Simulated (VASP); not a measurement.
# Band-structure run of CeO2 (part 1 of 2)

The run: band-structure run of CeO2 (3 atoms in the cell). Method and program: Kohn-Sham DFT of a periodic cell, PBEsol, VASP PAW PBE potentials, recommended, spin-polarised (VASP 6.6.1).

The structure derives from an entry of the Crystallography Open Database.

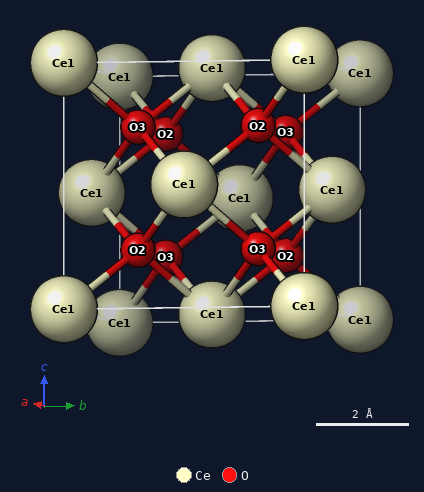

*The input geometry (ball-and-stick view of the cell 4 times as large as that of the calculation, set on its symmetry axes, seen at an oblique angle; atoms are numbered from 1 in the order of the input).*

Near neighbours in the crystal (not all of them lie inside the picture): Ce has 8 O at 2.34 Å; O has 4 Ce at 2.34 Å.

INCAR:
```
PREC = Accurate
ENCUT = 520
EDIFF = 1E-7
ISMEAR = 0
SIGMA = 0.02
LREAL = F
LASPH = T
NELM = 120
ALGO = Normal
ISIF = 2
LWAVE = F
LCHARG = F
ISPIN = 2
MAGMOM = 1 0 0
LORBIT = 11
LMAXMIX = 6
GGA = PS
NBANDS = 23
```

KPOINTS:
```
regular mesh
0
Gamma
  10 10 10
```

KPOINTS_OPT:
```
path GXWKGLUWLK,UX
20
line-mode
reciprocal
 0.0000000000  0.0000000000  0.0000000000  G
 0.5000000000  0.0000000000  0.5000000000  X

 0.5000000000  0.0000000000  0.5000000000  X
 0.5000000000  0.2500000000  0.7500000000  W

 0.5000000000  0.2500000000  0.7500000000  W
 0.3750000000  0.3750000000  0.7500000000  K

 0.3750000000  0.3750000000  0.7500000000  K
 0.0000000000  0.0000000000  0.0000000000  G

 0.0000000000  0.0000000000  0.0000000000  G
 0.5000000000  0.5000000000  0.5000000000  L

 0.5000000000  0.5000000000  0.5000000000  L
 0.6250000000  0.2500000000  0.6250000000  U

 0.6250000000  0.2500000000  0.6250000000  U
 0.5000000000  0.2500000000  0.7500000000  W

 0.5000000000  0.2500000000  0.7500000000  W
 0.5000000000  0.5000000000  0.5000000000  L

 0.5000000000  0.5000000000  0.5000000000  L
 0.3750000000  0.3750000000  0.7500000000  K

 0.6250000000  0.2500000000  0.6250000000  U
 0.5000000000  0.0000000000  0.5000000000  X
```

POSCAR:
```
CeO2
1.0
    0.0000000000      2.7036500000      2.7036500000
    2.7036500000      0.0000000000      2.7036500000
    2.7036500000      2.7036500000      0.0000000000
Ce O
1 2
Direct
    0.0000000000      0.0000000000      0.0000000000
    0.7500000000      0.7500000000      0.7500000000
    0.2500000000      0.2500000000      0.2500000000
```

Run on 1 thread of AMD EPYC (Zen 5), 176 GiB of memory available, shared host.

Command:
```bash
cat potpaw_PBE.64/Ce/POTCAR potpaw_PBE.64/O/POTCAR > POTCAR
mpirun -np 1 vasp_std > vasp.out
```

OSZICAR:
```
N       E                     dE             d eps       ncg     rms          rms(c)
DAV:   1     0.214775943705E+03    0.21478E+03   -0.10863E+04  4564   0.135E+03
DAV:   2    -0.594749009561E+01   -0.22072E+03   -0.17251E+03  4937   0.264E+02
DAV:   3    -0.318012573629E+02   -0.25854E+02   -0.25157E+02  5036   0.109E+02
DAV:   4    -0.325243476181E+02   -0.72309E+00   -0.72093E+00  6900   0.162E+01
DAV:   5    -0.325650255584E+02   -0.40678E-01   -0.40668E-01  5882   0.272E+00    0.322E+01
DAV:   6    -0.305311570698E+02    0.20339E+01   -0.37518E+01  6193   0.404E+01    0.234E+01
DAV:   7    -0.294945343042E+02    0.10366E+01   -0.29444E+01  6059   0.797E+01    0.211E+01
DAV:   8    -0.284670863265E+02    0.10274E+01   -0.20152E+00  5980   0.104E+01    0.130E+01
DAV:   9    -0.275478831129E+02    0.91920E+00   -0.20519E+00  5792   0.147E+01    0.268E+00
DAV:  10    -0.275515400958E+02   -0.36570E-02   -0.21373E-01  5632   0.311E+00    0.803E-01
[... 46 further cycles ...]
DAV:   9    -0.520085485529E+04   -0.69251E-07     3423
       N       E                     dE             ncg
DAV:   1     0.313570931720E+05   -0.97199E+04     1160
DAV:   2     0.292816309807E+05   -0.20755E+04     1241
DAV:   3     0.289951208635E+05   -0.28651E+03     1385
DAV:   4     0.289870820915E+05   -0.80388E+01     1609
DAV:   5     0.289865969788E+05   -0.48511E+00     1771
DAV:   6     0.289865926831E+05   -0.42957E-02     1528
DAV:   7     0.289865925982E+05   -0.84852E-04     1740
DAV:   8     0.289865925964E+05   -0.18280E-05     1347
DAV:   9     0.289865925964E+05   -0.29337E-07      962
```

Parts of OUTCAR:
```
PREC = Accurate
   ENCUT = 520
   EDIFF = 1E-7
   ISMEAR = 0
   LREAL = F
   LASPH = T
   NELM = 120
   ISIF = 2
   ISPIN = 2
   LORBIT = 11
   GGA = PS

 ion  position               nearest neighbor table
   1  0.000  0.000  0.000-   2 2.34   2 2.34   2 2.34   2 2.34   3 2.34   3 2.34   3 2.34   3 2.34

   2  0.750  0.750  0.750-   1 2.34   1 2.34   1 2.34   1 2.34
   3  0.250  0.250  0.250-   1 2.34   1 2.34   1 2.34   1 2.34

  LATTYP: Found a face centered cubic cell.
 ALAT       =     5.4073000000

  Lattice vectors:

 A1 = (   0.0000000000,   2.7036500000,   2.7036500000)
 A2 = (   2.7036500000,   0.0000000000,   2.7036500000)
 A3 = (   2.7036500000,   2.7036500000,   0.0000000000)

Analysis of symmetry for initial positions (statically):
=====================================================================
 Subroutine PRICEL returns:
 Original cell was already a primitive cell.

 Routine SETGRP: Setting up the symmetry group for a
 face centered cubic supercell.

 Subroutine GETGRP returns: Found 48 space group operations
 (whereof 48 operations were pure point group operations)
 out of a pool of 48 trial point group operations.

The static configuration has the point symmetry O_h .

Analysis of symmetry for dynamics (positions and initial velocities):
=====================================================================
 Subroutine PRICEL returns:
 Original cell was already a primitive cell.

 Routine SETGRP: Setting up the symmetry group for a
 face centered cubic supercell.

 Subroutine GETGRP returns: Found 48 space group operations
 (whereof 48 operations were pure point group operations)
 out of a pool of 48 trial point group operations.

The dynamic configuration has the point symmetry O_h .

Analysis of structural, dynamic, and magnetic symmetry:
=====================================================================
 Subroutine PRICEL returns:
 Original cell was already a primitive cell.

 Routine SETGRP: Setting up the symmetry group for a
 face centered cubic supercell.

 Subroutine GETGRP returns: Found 48 space group operations
 (whereof 48 operations were pure point group operations)
 out of a pool of 48 trial point group operations.

The overall configuration has the point symmetry O_h .

 Subroutine INISYM returns: Found 48 space group operations
 (whereof 48 operations are pure point group operations),
 and found     1 'primitive' translations

----------------------------------------------------------------------------------------

                                     Primitive cell

  volume of cell :      39.5259

  direct lattice vectors                    reciprocal lattice vectors
     0.000000000  2.703650000  2.703650000    -0.184935180  0.184935180  0.184935180
     2.703650000  0.000000000  2.703650000     0.184935180 -0.184935180  0.184935180
     2.703650000  2.703650000  0.000000000     0.184935180  0.184935180 -0.184935180

  length of vectors
     3.823538498  3.823538498  3.823538498     0.320317128  0.320317128  0.320317128

  position of ions in fractional coordinates (direct lattice)
     0.000000000  0.000000000  0.000000000
     0.750000000  0.750000000  0.750000000
     0.250000000  0.250000000  0.250000000

  ion indices of the primitive-cell ions
   primitive index   ion index
                 1           1
                 2           2
                 3           3

----------------------------------------------------------------------------------------

 KPOINTS: regular mesh

Automatic generation of k-mesh.
 Grid dimensions read from file:
 generate k-points for:   10   10   10

 Generating k-lattice:

  Cartesian coordinates                     Fractional coordinates (reciprocal lattice)
    -0.018493518  0.018493518  0.018493518     0.100000000  0.000000000  0.000000000
     0.018493518 -0.018493518  0.018493518     0.000000000  0.100000000  0.000000000
     0.018493518  0.018493518 -0.018493518     0.000000000  0.000000000  0.100000000

  Length of vectors
     0.032031713  0.032031713  0.032031713

  Shift w.r.t. Gamma in fractional coordinates (k-lattice)
     0.000000000  0.000000000  0.000000000

 Subroutine IBZKPT returns following result:
 ===========================================

 Found     47 irreducible k-points:

 Following reciprocal coordinates:
            Coordinates               Weight
  0.000000  0.000000  0.000000      1.000000
  0.100000  0.000000  0.000000      8.000000
  0.200000  0.000000  0.000000      8.000000
  0.300000  0.000000  0.000000      8.000000
  0.400000  0.000000  0.000000      8.000000
  0.500000  0.000000  0.000000      4.000000
  0.100000  0.100000  0.000000      6.000000
  0.200000  0.100000  0.000000     24.000000
  0.300000  0.100000  0.000000     24.000000
  0.400000  0.100000  0.000000     24.000000
  0.500000  0.100000  0.000000     24.000000
 -0.400000  0.100000  0.000000     24.000000
 -0.300000  0.100000  0.000000     24.000000
 -0.200000  0.100000  0.000000     24.000000
 -0.100000  0.100000  0.000000     12.000000
  0.200000  0.200000  0.000000      6.000000
  0.300000  0.200000  0.000000     24.000000
  0.400000  0.200000  0.000000     24.000000
  0.500000  0.200000  0.000000     24.000000
 -0.400000  0.200000  0.000000     24.000000
 -0.300000  0.200000  0.000000     24.000000
 -0.200000  0.200000  0.000000     12.000000
  0.300000  0.300000  0.000000      6.000000
  0.400000  0.300000  0.000000     24.000000
 [... further k-points ...]
   k-points           NKPTS =     47   k-points in BZ     NKDIM =     47   number of bands    NBANDS=     23
   number of dos      NEDOS =    301   number of ions     NIONS =      3
   total plane-waves  NPLWV =  21952
   dimension x,y,z NGX =    28 NGY =   28 NGZ =   28
   dimension x,y,z NGXF=    56 NGYF=   56 NGZF=   56
   ions per type =               1   2
   NGX,Y,Z   is equivalent  to a cutoff of  12.17, 12.17, 12.17 a.u.
   NGXF,Y,Z  is equivalent  to a cutoff of  24.35, 24.35, 24.35 a.u.
 SYSTEM =  unknown system
   PREC   = accura    normal or accurate (medium, high low for compatibility)
   ISTART =      0    job   : 0-new  1-cont  2-samecut
   ICHARG =      2    charge: 1-file 2-atom 10-const
   ISPIN  =      2    spin polarized calculation?
   LNONCOLLINEAR =      F non collinear calculations
   LSORBIT =      F    spin-orbit coupling
   LASPH  =      T    aspherical Exc in radial PAW
   ENCUT  =  520.0 eV  38.22 Ry    6.18 a.u.   7.11  7.11  7.11*2*pi/ulx,y,z
   NELM   =    120;   NELMIN=  2; NELMDL= -5     # of ELM steps
   EDIFF  = 0.1E-06   stopping-criterion for ELM
   LREAL  =      F    real-space projection
   EDIFFG = 0.1E-05   stopping-criterion for IOM
   NSW    =      0    number of steps for IOM
   IBRION =     -1    ionic relax: 0-MD 1-quasi-New 2-CG
   NFREE  =      0    steps in history (QN), initial steepest desc. (CG)
   ISIF   =      2    stress and relaxation
   ISYM   =      2    0-nonsym 1-usesym 2-fastsym
   POTIM  = 0.5000    time-step for ionic-motion
   TEBEG  =    0.0;   TEEND  =   0.0 temperature during run
   PSTRESS=    0.0 pullay stress
   NELECT =      24.0000    total number of electrons
   NUPDOWN=      -1.0000    fix difference up-down
   EMIN   =  10.00;   EMAX   =-10.00  energy-range for DOS
   EFERMI =   0.00;   METHOD = LEGACY
   ISMEAR =     0;   SIGMA  =   0.02  broadening in eV -4-tet -1-fermi 0-gaus
   EFERMI_NEDOS =   21; number of points for ismear=-14 and -15
   IALGO  =     38    algorithm
   IMIX   =      4    mixing-type and parameters
     AMIX     =   0.40;   BMIX     =  1.00
     AMIX_MAG =   1.60;   BMIX_MAG =  1.00
  volume/ion in A,a.u.               =      13.18        88.91
  Fermi-wavevector in a.u.,A,eV,Ry     =   1.386282  2.619692 26.147357  1.921777
  Thomas-Fermi vector in A             =   2.510612
   LORBIT       =     11    0 simple, 1 ext, 2 COOP (PROOUT), +10 PAW based schemes
   GGA     = PS    functional components
   LHFCALC =     F    Hartree Fock is set to
   AEXX    =    0.0000 exact exchange contribution
   IVDW    =     0    specifies the selected vdW correction
   LEPSILON=     F    determine dielectric tensor
   LRPA    =     F    only Hartree local field effects (RPA)
 spin polarized calculation
 Gauss-broadening in eV      SIGMA  =   0.02
  energy-cutoff  :      520.00
  volume of cell :       39.53
 maximum number of plane-waves:      1090
   NGX = 15   NGY = 15   NGZ = 15

 number of electron      23.9999995 magnetization       0.0000813

 number of electron      23.9999995 magnetization      -0.0000111

 Free energy of the ion-electron system (eV)
  ---------------------------------------------------
  ext. energy  EPLUGINS =         0.00000000
  ---------------------------------------------------
  free energy    TOTEN  =       -27.54421999 eV

  energy without entropy =      -27.54421999  energy(sigma->0) =      -27.54421999

 E-fermi :   5.4161     XC(G=0): -11.6064     alpha+bet :-16.5309

 val. band max:        5.2128418758   @ k =  -0.3000   0.3000   0.0000
 cond. band min:       7.1902646112   @ k =   0.5000   0.0000   0.0000
 fundamental gap:      1.9774227354
 Fermi energy:         5.4161383167

 spin component 1

 k-point     1 :       0.0000    0.0000    0.0000
  band No.  band energies     occupation
      1     -27.1771      1.00000
      2     -11.0334      1.00000
      3     -10.0571      1.00000
      4      -9.3173      1.00000
      5      -9.3173      1.00000
      6      -9.3173      1.00000
      7       1.2843      1.00000
      8       1.2843      1.00000
      9       1.2843      1.00000
     10       4.5967      1.00000
     11       4.5967      1.00000
     12       4.5967      1.00000
     13       7.5181      0.00000
     14       7.5181      0.00000
     15       7.5181      0.00000
     16       7.7929      0.00000
     17       8.2001      0.00000
     18       8.2001      0.00000
     19       8.2001      0.00000
     20      11.2368      0.00000
     21      11.2368      0.00000
     22      12.0306      0.00000
     23      17.6066      0.00000
```
